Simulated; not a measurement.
# Pt (Fm-3m, 1 atom in the cell): from the cell to its phonons, part 2 of 2

Wanted: phonon frequencies of Pt (Fm-3m, 1 atom in the cell) and what follows from them.

DFT PBEsol, scalar-relativistic, plane waves, PAW.

So far. Step 3 (Tight relaxation): The forces vanish by symmetry and the pressure is 0.000 GPa, within the tolerances set. The cell now holds 15.03 Å³/atom. The relaxed cell has a = 3.918 Å (conventional setting).

## Step 4: Phonons on a q mesh

Stability and thermal properties need the whole zone. Linear response on a 4×4×4 q mesh gives force constants as far as a supercell of that size would.

Contents of input.yaml:

```yaml
crystal:
  lattice:
    - [0.0, 1.9589402923, 1.9589402923]
    - [1.9589402923, 0.0, 1.9589402923]
    - [1.9589402923, 1.9589402923, 0.0]
  atoms:
    - { symbol: Pt, position: [0.0, 0.0, 0.0] }
kpoints:
  mp_grid: { grid: [24, 24, 24] }
hamiltonian:
  xc: pbesol
scf:
  occupations: { method: methfessel_paxton, width: 0.2 }
output:
  eigenvalues: true
phonons:
  method: dfpt
  qmesh: [4, 4, 4]
  temperatures: { t_max: 1000, t_step: 50 }
  qpath:
    path:
      - [[0.0, 0.0, 0.0], [0.5, 0.0, 0.5], [0.625, 0.25, 0.625]]
      - [[0.375, 0.375, 0.75], [0.0, 0.0, 0.0], [0.5, 0.5, 0.5], [0.5, 0.25, 0.75], [0.5, 0.0, 0.5]]
    npoints: 10
```

Run with:

```sh
$ dft run input.yaml --threads 4 --pin off --max-ram 7168MiB --backend cpu --events-out ev --progress --plain --runs-dir out
```

Numbers of over 12 decimals in the logs are rounded to 6 here.

What it wrote:

```text
[...]
Crystal: 1 atoms, lattice volume = 15.035 Å³
Basis set: ecut = 420 eV, 283 PW (Γ), exchange–correlation on 40×40×40 points (8 copies of the dense FFT grid, shifted against one another)
Bands: 13, of which v1, the nominal top of the filled ones, is band 9 counted from 1 (8 counted from 0)
Symmetry: 48 space group operations
k-points: 413 of 13824
[...]
SCF iter   1: F=—  HF=-12383.822088 eV  |F-HF|=—  |Δ(HF+E_count)|=         —  Δρ=6.86e-3  dr2=5.37e-3  ethr=1.77e-3  ⟨swp⟩=4.9  Hψ=27170  notcnv=0
[...]
SCF iter   7: F=-12383.820512 eV  HF=-12383.820512 eV  |F-HF|=0.00e0  |Δ(HF+E_count)|=  5.46e-12  S|Δr|=    0.00e0  Δρ=5.07e-8  dr2=2.91e-13  ethr=1.00e-12  ⟨swp⟩=5.0  Hψ=20020  notcnv=0
the search or the solves at the SCF's close seem to have found levels that the self-consistency loop had missed (the run counts 1). By its estimate they hold under 1e-12 electrons; where the run keeps them, the occupations were computed again with them
SCF 1 converged in 7 iterations: F = -12383.820512 eV  dr2 = 2.91e-13
[...]
NSCF: frozen V_eff on 413 k-points
[...]
DFPT response loops at q = (0, 0, 0) (fractional): preconditioner auto → Kerker (q_TF=auto, 2.811 Å⁻¹) (partly filled bands, converged f_vac=0.000); β = 1.00, the filter's whole step (`scf.mixing.beta` (0.50) is not read by the response loops under this deck's `scf.mixing.preconditioner`; to damp them name `kerker` or `kerker_dos`, under which they read `scf.mixing.beta`, and type it under 1.00, their step now; both keys bind the ground state too); Broyden in place of MSR1
[...]
phonons.qmesh, q = [0.0000, 0.2500, -0.5000]: its response loops start from zero, take more passes and end by a threshold: the memory limit or budget leaves too little room for the subspace of the ground state's own states beside the solves, or none could be made (phonons.method)
[...]
SCF converged after 7 iterations
[...]
Free energy (F): -12383.820512 eV
[...]
Internal energy: -12383.816161 eV  (E = F + TS)
E sigma→0 (E₀):  -12383.819424 eV
Entropy (-TS):   -0.004351 eV (-4.351 meV/atom)
Fermi energy:    23.316136 eV
[...]
--- Band table (eV; the first three rows and the last of 413) ---
  k-point 0: bands = [... 5 lower, 19.4866, 19.4866, 19.4866, 21.6820, 21.6820, 37.8769, 42.8285, 42.8285]
  k-point 1: bands = [... 5 lower, 19.4541, 19.5153, 19.5153, 21.6653, 21.6653, 37.9875, 42.4311, 42.9360]
  k-point 2: bands = [... 5 lower, 19.3644, 19.5957, 19.5957, 21.6231, 21.6231, 38.3030, 41.5053, 43.2531]
  k-point 412: bands = [... 5 lower, 18.7073, 18.7073, 21.2952, 23.8263, 30.4161, 31.5719, 31.5719, 35.3591]
--- Phonons (Γ-DFPT): 1 representative perturbation + reference (Σ response iterations 3) ---
  ASR residual: 6.263e-5 → 0.000e0 eV/Å²; symmetrization residual: 5.609e-12 eV/Å²
  ASR residual per site (eV/Å²): 6.26e-5
  Γ frequencies (cm⁻¹): 0.00 0.00 0.00
--- Phonons (arbitrary-q DFPT): 8 irreducible q on the 4×4×4 mesh ---
  q = [0.0000, 0.0000, 0.0000] (star 1, of the zone-centre solve; hermiticity 3.10e-9, symmetrization 8.96e-8): -0.00 -0.00 0.00
  q = [0.0000, 0.0000, 0.2500] (star 8, 1 solved perturbation on 7200 of 13824 k-point pairs; hermiticity 1.18e-13, symmetrization 4.32e-13): 54.99 54.99 134.79
[...]
q = [0.0000, 0.2500, 0.2500] (star 6, 2 solved perturbations in 5784 linear systems a pass and spin channel, the states on 3756 of 13824 k-point pairs; hermiticity 9.94e-14, symmetrization 9.05e-14): 79.96 79.96 138.87
[...]
sum rule: each row above includes the acoustic sum rule's correction from the zone centre's row sums; it moved no ω² by more than (0.30 cm⁻¹)²
  mesh force constants: q→R imaginary residual 0.00e0; ASR residual 6.263e-5 → 0.000e0 eV/Å²; symmetrization residual 5.329e-15 eV/Å²
  interpolated dispersion: 62 rows × 3 modes
  density of states and harmonic sums: on the 28×28×28 q-mesh, interpolated from the force constants of a 4×4×4 supercell (no non-analytic term)
  largest difference from the sums on the solved wave vectors: F 1.47e-2 eV, S 1.87e-5 and C_V 4.19e-6 eV/K
  zero-point energy: 0.022612 eV/cell   skipped modes (ω ≤ 0): 3   left out of the sums: 4.56e-5 of the cell's modes: C_V's classical limit lies that fraction below 3 k_B per atom; for a crystal, a wire or a layer, F and S can be off by more, and a phonons.interpolated_qmesh denser along its periods is the remedy for the sampling
```

Elapsed: 4.8 min, on 4 threads of Intel Xeon Platinum 8375C at 2.90GHz (Ice Lake), shared host; peak memory 4.5 GiB.

This step gave:

```yaml
sum_rule_residual_before_enforcement: 6.26e-5 eV/Å²
lowest_frequency_on_the_path: 0 cm⁻¹
highest_frequency_on_the_path_or_at_a_solved_wavevector: 198.2 cm⁻¹
mean_frequency: 121.6 cm⁻¹
debye_temperature_second_moment: 239 K
logarithmic_mean_frequency: 113.2 cm⁻¹
lowest_mode_on_the_q_mesh_acoustic_modes_at_gamma_apart: 54.99 cm⁻¹
zero_point_energy_per_atom: 22.61 meV
heat_capacity_at_300_k: 24.17 J/(mol atoms K)
vibrational_entropy_at_300_k: 40.57 J/(mol atoms K)
```

Frequencies (cm⁻¹) solved at each irreducible wavevector; negative means imaginary. Frequencies by wavevector, by row:

```tsv
q in reciprocal lattice units	star	mode 1	mode 2	mode 3
0 0 0	1	0	0	0
0 0 0.25	8	55	55	134.8
0 0 -0.5	4	95.8	95.8	198.2
0 0.25 0.25	6	80	80	138.9
0 0.25 -0.5	24	109.8	116.9	180.3
0 0.25 -0.25	12	75.8	114.9	167.3
0 -0.5 -0.5	3	131.1	131.1	194.3
0.25 -0.5 -0.25	6	113	156.8	156.8
```

Interpolated from a 4×4×4 q mesh. The phonon branches at the labelled points (cm⁻¹):

```tsv
point	branch 1	branch 2	branch 3
Γ	0	0	0
X	131	131	194
U	117	144	171
jump to K	117	144	171
Γ	0	0	0
L	96	96	198
W	113	157	157
X	131	131	194
```

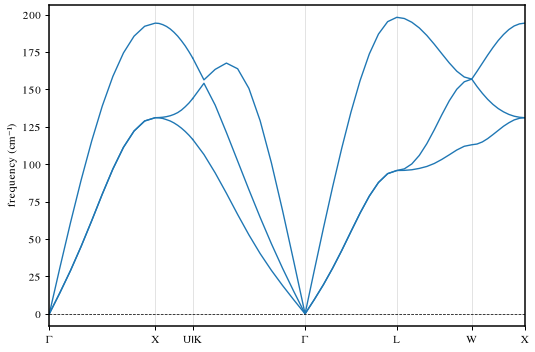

Phonon branches along the path.

Tetrahedra on a 28×28×28 mesh, mean over bins of 2 cm-1. Interpolated from a 4×4×4 q mesh. The phonon density of states by wavenumber; read off at these points:

```tsv
wavenumber (cm⁻¹)	phonon density of states (1/cm⁻¹/cell)
10.0	3.8e-4
20.0	0.00147
30.0	0.00304
40.0	0.00481
50.0	0.00681
60.0	0.00915
70.0	0.0121
80.0	0.0162
90.0	0.0236
97.0	0.0382
100.0	0.0355
110.0	0.0327
120.0	0.0241
130.0	0.0210
140.0	0.0157
150.0	0.0106
160.0	0.0117
170.0	0.0309
180.0	0.0332
190.0	0.0106
```

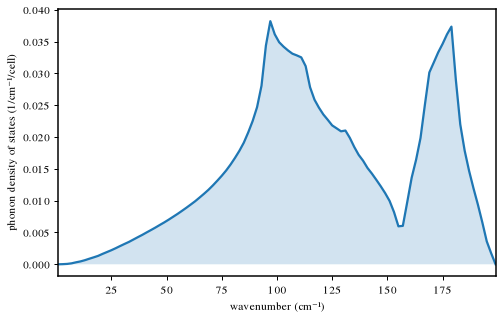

Phonon density of states, plotted against wavenumber.

Second derivatives of the energy by pair, one row for each kind of neighbour of each atom listed. Each entry sums the pair over the periodic images of the supercell that the q mesh stands for, and in a polar crystal it holds the long-range dipole part too. Force constants by pair, by row:

```tsv
atom	neighbour	distance (Å)	third of the trace (eV/Å²)	along the pair's line (eV/Å²)
Pt1	itself	0	11.83	–
Pt1	Pt	2.77	-1.001	-3.559
Pt1	Pt	3.918	-0.0516	-0.303
Pt1	Pt	4.798	-0.0461	-0.1811
Pt1	Pt	5.541	0.2656	0.677
Pt1	Pt	6.195	0.0154	0.0247
Pt1	Pt	6.786	-0.0559	-0.0559
```

Harmonic thermodynamic functions per atom, from the density of states. Interpolated from a 4×4×4 q mesh. Thermodynamic functions, by row:

```tsv
T (K)	F_vib (meV/atom)	S (J/mol-atom/K)	C_V (J/mol-atom/K)
0	22.61	0	0
50	21.75	5.423	10.6
100	16.15	15.96	19.21
200	-8.8	30.93	23.27
300	-46.15	40.57	24.17
400	-91.99	47.57	24.5
500	-144.2	53.06	24.66
600	-201.6	57.56	24.75
700	-263.3	61.38	24.8
800	-328.7	64.7	24.83
900	-397.3	67.62	24.86
1000	-468.8	70.24	24.87
```

Harmonic mean-square displacement, third of the trace. Interpolated from a 4×4×4 q mesh. Mean square displacements, by row:

```tsv
T (K)	Pt1 U_eq (Å²)
0	8.50e-4
100	0.00181
300	0.0049
600	0.00969
```

Symmetry leaves 8 wavevectors to solve. The lowest mode among them, the acoustic zeros apart, lies at q = (0, 0, 0.25) and is real, 55.0 cm⁻¹.

## Step 5: Outcome

```
space group after relaxation (within 0.01 Å)            : Fm-3m
volume per atom                                         : 15.0 Å³
electronic character                                    : no gap on this mesh
lowest mode on the q mesh (acoustic modes at Γ apart)   : 55.0 cm⁻¹
highest frequency on the path or at a solved wavevector : 198 cm⁻¹
zero-point energy per atom                              : 22.6 meV
heat capacity at 300 K                                  : 24.2 J/(mol atoms K)
vibrational entropy at 300 K                            : 40.6 J/(mol atoms K)
Debye temperature (second moment)                       : 239 K
imaginary modes on the 4×4×4 q mesh                     : none
```

In words: The structure is a minimum as far as tested: no mode is imaginary at the 8 irreducible wavevectors of the 4×4×4 mesh, and the softest away from the acoustic zeros lies at 55 cm⁻¹. With no gap, or one that is small against the smearing, the frequencies hang on the k mesh and the smearing, most of all near Kohn anomalies. Spin-orbit coupling is left out, which can matter for the heavy elements here. These are harmonic frequencies at zero temperature: anharmonic shifts, linewidths and thermal expansion are left out.

[Logs are printed without paths, hosts, clocks, repeated set-up lines and the standing remarks that a program may print on its own settings, such as how far it seeks lower states.]

[Hosts, paths, dates, database ids (printed as entryN), source tags and the programs' standing remarks are cut or masked in the printed files.]
